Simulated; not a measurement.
Geometry relaxation of W₄BS₈ (part 1 of 3)

- system: W₄BS₈ (slab, 13 atoms in the cell)
- method: DFT PBE+D3(BJ), scalar-relativistic, plane waves, PAW, spin-polarised

The structure derives from an entry of the Crystallography Open Database. The input holds or restrains some coordinates. Forces given for the steps count only the free coordinates. It belongs to a series of runs on one base structure; here: B put at a top S site.

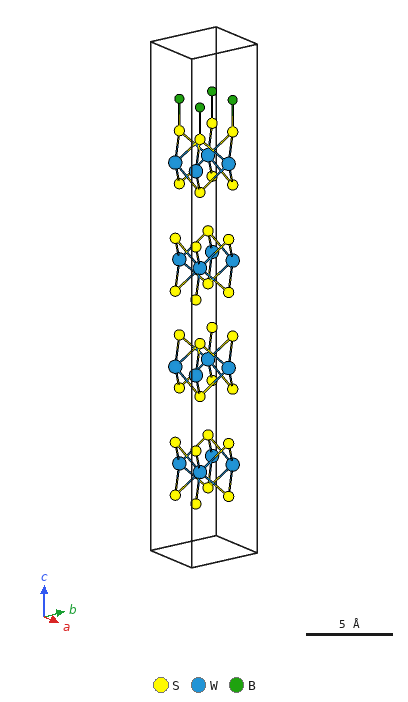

*The structure as given in the input (ball-and-stick view of the 2 × 2 repeat of the cell, with the vacuum cut short, seen slightly off an axis). An atom can appear more than once, as a periodic image.*

**The input**
```yaml
crystal:
  lattice:
    - [3.1542061912, 0.0, 0.0]
    - [-1.5771030956, 2.7316226904, 0.0]
    - [0.0, 0.0, 40.3592614341]
  atoms:
    - { symbol: S, position: [0.6666666667, 0.3333333333, 0.210608413] }
    - { symbol: W, position: [0.3333333333, 0.6666666667, 0.2496254533] }
    - { symbol: S, position: [0.6666666667, 0.3333333333, 0.2886424935] }
    - { symbol: S, position: [0.3333333333, 0.6666666667, 0.3610064706] }
    - { symbol: W, position: [0.6666666667, 0.3333333333, 0.4000235109] }
    - { symbol: S, position: [0.3333333333, 0.6666666667, 0.4390405511] }
    - { symbol: S, position: [0.6666666667, 0.3333333333, 0.5113962754] }
    - { symbol: W, position: [0.3333333333, 0.6666666667, 0.5504125509] }
    - { symbol: S, position: [0.6666666667, 0.3333333333, 0.5894298667] }
    - { symbol: S, position: [0.3333333333, 0.6666666667, 0.6619502262] }
    - { symbol: W, position: [0.6666666667, 0.3333333333, 0.7009879309] }
    - { symbol: S, position: [0.3333333333, 0.6666666667, 0.7400667193] }
    - { symbol: B, position: [0.3333333333, 0.6666666667, 0.7871438939], spin: 1.0 }
basis:
  ecutwfc: 420
kpoints:
  mp_grid: { grid: [9, 9, 1] }
hamiltonian:
  xc: pbe
  dispersion: d3bj
scf:
  occupations: { method: gaussian, width: 0.05 }
output:
  forces: true
  eigenvalues: true
  populations: true
  write_density: true
  write_potential: true
  elf: true
  volumetric_format: npy
magnetization:
  spin_polarized: true
relax:
  adjacent_minimum: "off"
  f_tol: 0.03
  max_steps: 70
  constraints: [{ sites: [0, 1, 2, 3, 4, 5] }]
efield:
  axis: 3
  dipole_correction: true
  ramp_width: 0.04
```

Run on 2 threads of Arm Neoverse V1, 24 GiB of memory available, shared host.

Launched with:
```bash
dft run input.yaml --threads 2 --pin off --max-ram 5120MiB --backend cpu --events-out ev --progress --plain --runs-dir out
```

**What the program printed**
```
Engine: dft, aarch64-unknown-linux-gnu
Pseudopotentials: kind: paw
Pseudopotential: S, paw, valence charge 6, recommended cutoff 420 eV (normal), S.paw
Pseudopotential: W, paw, valence charge 14, recommended cutoff 420 eV (normal), W.paw
Pseudopotential: B, paw, valence charge 3, recommended cutoff 420 eV (normal), B.paw
Functional definition: PBE
  parameter kappa = 0.804
  parameter beta = 0.06672455060314922
  exchange = pbe_x(kappa = kappa, mu = beta*pi^2/3)
  correlation = pbe_c(beta = beta)
Crystal: 13 atoms, lattice volume = 347.739 Å³
Basis set: ecut = 420 eV, 6711 PW (Γ), exchange–correlation on 48×48×540 points (8 copies of the dense FFT grid, shifted against one another)
Bands: 67, of which v1, the nominal top of the filled ones, is band 54 counted from 1 (53 counted from 0)
Symmetry: 6 space group operations
k-points: 12 of 81 (time reversal used)
Non-local potential: S, projectors of the file, l = 0: 2, l = 1: 2, l = 2: 2
Non-local potential: W, projectors of the file, l = 0: 3, l = 1: 2, l = 2: 2, l = 3: 1
Non-local potential: B, projectors of the file, l = 0: 2, l = 1: 2, l = 2: 1
PAW form: soft (Blöchl's): semilocal exchange-correlation on the pseudo side does not see the compensation charge
PAW one-centre angular grid: S, 110 points (default); XC on 64 Gauss nodes
PAW one-centre angular grid: W, 590 points (default); XC on 64 Gauss nodes
PAW one-centre angular grid: B, 110 points (default); XC on 64 Gauss nodes
Starting moments: Σ|m| = 1 μB on 1 of 13 sites
Initial wavefunctions: pseudopotential atomic-orbital guess
Functional: x = pbe(κ = 0.804, μ = 0.2195149727645171), c = pbe(β = 0.06672455060314922)
SCF iter   1: F=—  HF=-48922.921348 eV  |F-HF|=—  |Δ(HF+E_count)|=         —  Δρ=1.91e-2 (↑1.85e-2 ↓1.91e-2)  dr2=5.56e0  dr2_m=3.31e-2  M=0.685 μB ∫|m|=0.687 μB  β_m=0.95  ethr=3.10e-3  p=-0.000 e·Å  D=-1.43e-7 V/Å  ΔV_dip=0.00 eV  dr2_dipole=6.06e-2  V_vac-E_F(+/−)=5.14/5.14 eV  ⟨swp⟩=7.8  Hψ=7684  notcnv=0  defer=1
Mixer restart at iter 1: flushing history
efield: sawtooth ramp at fractional position 0.9789 (placed from the atoms, in the widest stretch of the axis that holds none; the zero of the levels goes with the place), width 0.0400; the density the first Hamiltonian is built on has a dipole p = -0.000 e·Å; the dipole correction subtracts the counter field D = -1.43e-7 V/Å, which shifts the + side's vacuum level by +0.00 eV against the − side's; the planar-averaged density in the ramp window peaks in size at 4.3e-7 e/Å³
preconditioner: auto → Resta (q_TF=auto, 2.242 Å⁻¹)  ε∞=4.9  [insulator: Δε(μ)=0.140 eV  Ē_g=8.711 eV  σ=0.050 eV  W_gap=0.60  n_scr=28 (ndim 8)  ℏωp=17.2 eV  f_vac=0.346  D(μ)=2.11/eV (n_scr^D=12)  ε∞_Penn≈4.9  vacuum switching on, ρ_ref=5.5e-3 e/Å³]
spin=Collinear: Resta preconditioning applied to the charge; magnetization (m = ρ↑ − ρ↓) channel mixes plain (no charge-response kernel on spin).
SCF iter   2: F=—  HF=-48922.321296 eV  |F-HF|=—  |Δ(HF+E_count)|=   6.00e-1  Δρ=1.20e-2 (↑1.20e-2 ↓1.20e-2)  dr2=2.23e0  dr2_m=8.55e-3  M=0.499 μB ∫|m|=0.509 μB  β_m=0.49  ethr=3.10e-3  p=-0.032 e·Å  D=-1.69e-2 V/Å  ΔV_dip=0.68 eV  dr2_dipole=2.98e-3  V_vac-E_F(+/−)=5.74/5.06 eV  ⟨swp⟩=2.7  Hψ=2484  notcnv=0  defer=170
preconditioner: auto → LDOS  [metal: Δε(μ)=0.010 eV  Ē_g=8.533 eV  σ=0.050 eV  W_gap=0.11  n_scr=28 (ndim 8)  ℏωp=17.2 eV  f_vac=0.347  D(μ)=6.12/eV (n_scr^D=22)]
spin=Collinear: LDOS preconditioning applied to the charge; magnetization (m = ρ↑ − ρ↓) channel mixes plain (no charge-response kernel on spin).
density mixer auto → msr1: a metal under ldos (density of states about μ 0.62 of a free-electron gas's, 28 screened modes)
SCF iter   3: F=—  HF=-48922.071162 eV  |F-HF|=—  |Δ(HF+E_count)|=   2.50e-1  Δρ=5.79e-3 (↑5.79e-3 ↓5.60e-3)  dr2=1.26e0  dr2_m=2.68e-3  M=0.292 μB ∫|m|=0.296 μB  β_m=0.46  ethr=2.09e-3  p=-0.118 e·Å  D=-6.13e-2 V/Å  ΔV_dip=2.47 eV  dr2_dipole=2.07e-1  V_vac-E_F(+/−)=6.16/3.69 eV  ⟨swp⟩=2.6  Hψ=2622  notcnv=0  defer=170
SCF iter   4: F=—  HF=-48922.045058 eV  |F-HF|=—  |Δ(HF+E_count)|=   2.61e-2  Δρ=4.40e-3 (↑4.40e-3 ↓4.30e-3)  dr2=1.05e0  dr2_m=1.57e-3  M=0.273 μB ∫|m|=0.276 μB  β_m=0.39  ethr=1.17e-3  p=-0.057 e·Å  D=-2.96e-2 V/Å  ΔV_dip=1.19 eV  dr2_dipole=1.39e-3  V_vac-E_F(+/−)=6.16/4.96 eV  ⟨swp⟩=2.9  Hψ=2599  notcnv=0  defer=163
SCF iter   5: F=—  HF=-48922.015166 eV  |F-HF|=—  |Δ(HF+E_count)|=   2.99e-2  Δρ=2.80e-3 (↑2.80e-3 ↓2.65e-3)  dr2=6.35e-1  dr2_m=1.05e-3  M=0.283 μB ∫|m|=0.286 μB  β_m=0.28  ethr=9.85e-4  p=-0.123 e·Å  D=-6.42e-2 V/Å  ΔV_dip=2.59 eV  dr2_dipole=1.48e-1  V_vac-E_F(+/−)=6.04/3.45 eV  ⟨swp⟩=3.1  Hψ=2481  notcnv=0  defer=163
SCF iter   6: F=—  HF=-48921.948517 eV  |F-HF|=—  |Δ(HF+E_count)|=   6.66e-2  Δρ=1.42e-3 (↑1.42e-3 ↓1.23e-3)  dr2=4.77e-2  dr2_m=1.33e-3  M=0.298 μB ∫|m|=0.300 μB  β_m=0.28  ethr=5.93e-4  p=-0.087 e·Å  D=-4.52e-2 V/Å  ΔV_dip=1.83 eV  dr2_dipole=3.96e-3  V_vac-E_F(+/−)=5.97/4.14 eV  ⟨swp⟩=2.8  Hψ=2295  notcnv=0  defer=159
SCF iter   7: F=—  HF=-48921.946801 eV  |F-HF|=—  |Δ(HF+E_count)|=         —  Δρ=9.40e-4 (↑9.40e-4 ↓7.73e-4)  dr2=2.39e-2  dr2_m=8.31e-4  M=0.289 μB ∫|m|=0.291 μB  β_m=0.28  ethr=4.46e-5  p=-0.086 e·Å  D=-4.50e-2 V/Å  ΔV_dip=1.82 eV  dr2_dipole=1.60e-3  V_vac-E_F(+/−)=5.99/4.17 eV  ⟨swp⟩=2.8  Hψ=2640  notcnv=0  defer=155
SCF iter   8: F=—  HF=-48921.947132 eV  |F-HF|=—  |Δ(HF+E_count)|=   3.31e-4  Δρ=5.77e-4 (↑5.77e-4 ↓4.51e-4)  dr2=6.90e-3  dr2_m=3.20e-4  M=0.282 μB ∫|m|=0.283 μB  β_m=0.31  ethr=2.24e-5  p=-0.089 e·Å  D=-4.61e-2 V/Å  ΔV_dip=1.86 eV  dr2_dipole=2.48e-3  V_vac-E_F(+/−)=6.02/4.16 eV  ⟨swp⟩=2.0  Hψ=1939  notcnv=0  defer=155
SCF iter   9: F=—  HF=-48921.947618 eV  |F-HF|=—  |Δ(HF+E_count)|=   4.86e-4  Δρ=4.38e-4 (↑4.38e-4 ↓3.51e-4)  dr2=4.93e-3  dr2_m=2.08e-4  M=0.279 μB ∫|m|=0.279 μB  β_m=0.35  ethr=6.45e-6  p=-0.086 e·Å  D=-4.46e-2 V/Å  ΔV_dip=1.80 eV  dr2_dipole=4.31e-4  V_vac-E_F(+/−)=6.03/4.23 eV  ⟨swp⟩=2.0  Hψ=1955  notcnv=0  defer=155
SCF iter  10: F=—  HF=-48921.948384 eV  |F-HF|=—  |Δ(HF+E_count)|=   7.67e-4  Δρ=1.72e-4 (↑1.54e-4 ↓1.72e-4)  dr2=6.03e-4  dr2_m=3.56e-5  M=0.265 μB ∫|m|=0.267 μB  β_m=0.43  ethr=4.61e-6  p=-0.085 e·Å  D=-4.45e-2 V/Å  ΔV_dip=1.79 eV  dr2_dipole=4.61e-6  V_vac-E_F(+/−)=6.08/4.28 eV  ⟨swp⟩=2.0  Hψ=2309  notcnv=0  defer=155
SCF iter  11: F=—  HF=-48921.948492 eV  |F-HF|=—  |Δ(HF+E_count)|=   1.08e-4  Δρ=8.50e-5 (↑8.39e-5 ↓8.50e-5)  dr2=3.24e-4  dr2_m=8.29e-6  M=0.261 μB ∫|m|=0.261 μB  β_m=0.43  ethr=5.64e-7  p=-0.086 e·Å  D=-4.45e-2 V/Å  ΔV_dip=1.80 eV  dr2_dipole=1.95e-6  V_vac-E_F(+/−)=6.10/4.30 eV  ⟨swp⟩=2.1  Hψ=2362  notcnv=0  defer=154
SCF iter  12: F=—  HF=-48921.948520 eV  |F-HF|=—  |Δ(HF+E_count)|=   2.81e-5  Δρ=7.16e-5 (↑6.73e-5 ↓7.16e-5)  dr2=3.76e-4  dr2_m=2.96e-6  M=0.259 μB ∫|m|=0.260 μB  β_m=0.33  ethr=3.03e-7  p=-0.086 e·Å  D=-4.50e-2 V/Å  ΔV_dip=1.81 eV  dr2_dipole=1.17e-5  V_vac-E_F(+/−)=6.10/4.29 eV  ⟨swp⟩=2.0  Hψ=2174  notcnv=0  defer=154
SCF iter  13: F=—  HF=-48921.948479 eV  |F-HF|=—  |Δ(HF+E_count)|=   4.12e-5  Δρ=3.47e-5 (↑2.84e-5 ↓3.47e-5)  dr2=4.76e-5  dr2_m=1.29e-6  M=0.258 μB ∫|m|=0.259 μB  β_m=0.38  ethr=3.03e-7  p=-0.086 e·Å  D=-4.47e-2 V/Å  ΔV_dip=1.81 eV  dr2_dipole=3.36e-7  V_vac-E_F(+/−)=6.11/4.30 eV  ⟨swp⟩=2.0  Hψ=2008  notcnv=0  defer=154
SCF iter  14: F=—  HF=-48921.948476 eV  |F-HF|=—  |Δ(HF+E_count)|=   2.89e-6  Δρ=2.48e-5 (↑2.12e-5 ↓2.48e-5)  dr2=3.11e-5  dr2_m=6.04e-7  M=0.258 μB ∫|m|=0.258 μB  β_m=0.33  ethr=4.45e-8  p=-0.086 e·Å  D=-4.49e-2 V/Å  ΔV_dip=1.81 eV  dr2_dipole=1.09e-5  V_vac-E_F(+/−)=6.11/4.30 eV  ⟨swp⟩=2.2  Hψ=2256  notcnv=0  defer=154
SCF iter  15: F=—  HF=-48921.948474 eV  |F-HF|=—  |Δ(HF+E_count)|=   2.11e-6  Δρ=1.62e-5 (↑1.55e-5 ↓1.62e-5)  dr2=1.61e-5  dr2_m=3.52e-7  M=0.258 μB ∫|m|=0.258 μB  β_m=0.28  ethr=2.90e-8  p=-0.086 e·Å  D=-4.47e-2 V/Å  ΔV_dip=1.81 eV  dr2_dipole=6.74e-8  V_vac-E_F(+/−)=6.11/4.31 eV  ⟨swp⟩=2.0  Hψ=2124  notcnv=0  defer=154
SCF iter  16: F=—  HF=-48921.948474 eV  |F-HF|=—  |Δ(HF+E_count)|=   1.44e-7  Δρ=1.21e-5 (↑1.21e-5 ↓1.15e-5)  dr2=3.10e-6  dr2_m=2.43e-7  M=0.258 μB ∫|m|=0.258 μB  β_m=0.33  ethr=1.50e-8  p=-0.086 e·Å  D=-4.48e-2 V/Å  ΔV_dip=1.81 eV  dr2_dipole=1.55e-6  V_vac-E_F(+/−)=6.11/4.30 eV  ⟨swp⟩=2.0  Hψ=2052  notcnv=0  defer=154
SCF iter  17: F=—  HF=-48921.948475 eV  |F-HF|=—  |Δ(HF+E_count)|=   9.07e-7  Δρ=8.55e-6 (↑8.55e-6 ↓7.95e-6)  dr2=3.20e-6  dr2_m=8.50e-8  M=0.258 μB ∫|m|=0.258 μB  β_m=0.27  ethr=2.89e-9  p=-0.086 e·Å  D=-4.48e-2 V/Å  ΔV_dip=1.81 eV  dr2_dipole=2.90e-7  V_vac-E_F(+/−)=6.11/4.31 eV  ⟨swp⟩=2.3  Hψ=2356  notcnv=0  defer=154
SCF iter  18: F=-48921.948475 eV  HF=-48921.948475 eV  |F-HF|=2.65e-7  |Δ(HF+E_count)|=   4.76e-8  Δρ=3.28e-6 (↑3.28e-6 ↓3.22e-6)  dr2=2.79e-7  dr2_m=1.09e-8  M=0.258 μB ∫|m|=0.258 μB  ethr=2.89e-9  p=-0.086 e·Å  D=-4.48e-2 V/Å  ΔV_dip=1.81 eV  dr2_dipole=1.31e-7  V_vac-E_F(+/−)=6.11/4.31 eV  ⟨swp⟩=19.2  Hψ=15674  notcnv=0
SCF 1 converged in 18 iterations: F = -48921.948475 eV  dr2 = 2.79e-7
  greatest PAW one-centre occupation: 1.000 electrons in one spin orbital (limit 2), on the W atom at site 1 (counted from 0), in its partial waves of l = 0
relax step   1: F+E_penalty+E_count = -48921.94847480 eV  Δ(F+E_penalty+E_count) = +0.000e0 eV  max|allowed force component| = 7.998e-1 eV/Å  Δτ_max = 0.0000 Å  (18 SCF iters, dr2 threshold 2.25e-5 eV, accepted)
Initial density: handed on by an earlier stage of this run
Starting moments: Σ|m| = 1 μB on 1 of 13 sites; this step starts from the density that it was given
Initial wavefunctions: those handed on with the density
iter 1 solved again at ethr=5.34e-5 eV; its pass at ethr=3.10e-3 eV (dr2=5.71e-2 eV) is discarded
```

Cost: the PBE+D3(BJ) relaxation behind this (13 atoms in its input) took 6.2 min on 2 threads of Arm Neoverse V1. The machine was shared with other jobs. The program was a development build.
